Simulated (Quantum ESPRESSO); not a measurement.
# Fe₃Ge: moments and energy under compression and expansion

Fe₃Ge in the hexagonal space group P6₃/mmc, with a = 5.169 Å and c = 4.222 Å. Three magnetic states were followed over a range of volumes, calculated in Quantum ESPRESSO with the PBE functional (a plane-wave cutoff of 544 eV and 6 × 6 × 6 k-points); the cell was scaled and nothing relaxed.

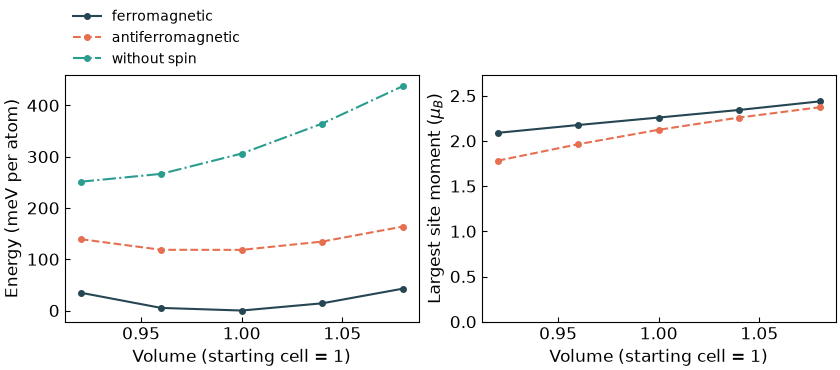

In the antiferromagnetic state all 2 magnetic neighbours at 3.57 Å are antiparallel. Of the states tried, the ferromagnetic one is lowest at every volume. In the ferromagnetic state the largest moment grows from 2.09 to 2.44 μB as the cell expands from 0.92 to 1.08. The measured Curie temperature is about 650 K (arXiv:2309.06399).

Wall times in the study that this comes from, which may hold more runs than are used here (Quantum ESPRESSO's pw.x, SCF, Fe3Ge, 8 atoms, k-mesh 6×6×6, cutoff 544.2 eV), all on 4 MPI ranks of Arm Neoverse V1, shared host:

| level | runs | wall time |
| --- | --- | --- |
| PBE, spin-polarised | 10 | 87 s to 4.9 min each |
| PBE | 5 | 38 to 51 s each |

[This study's Quantum ESPRESSO runs used version 7.5.]
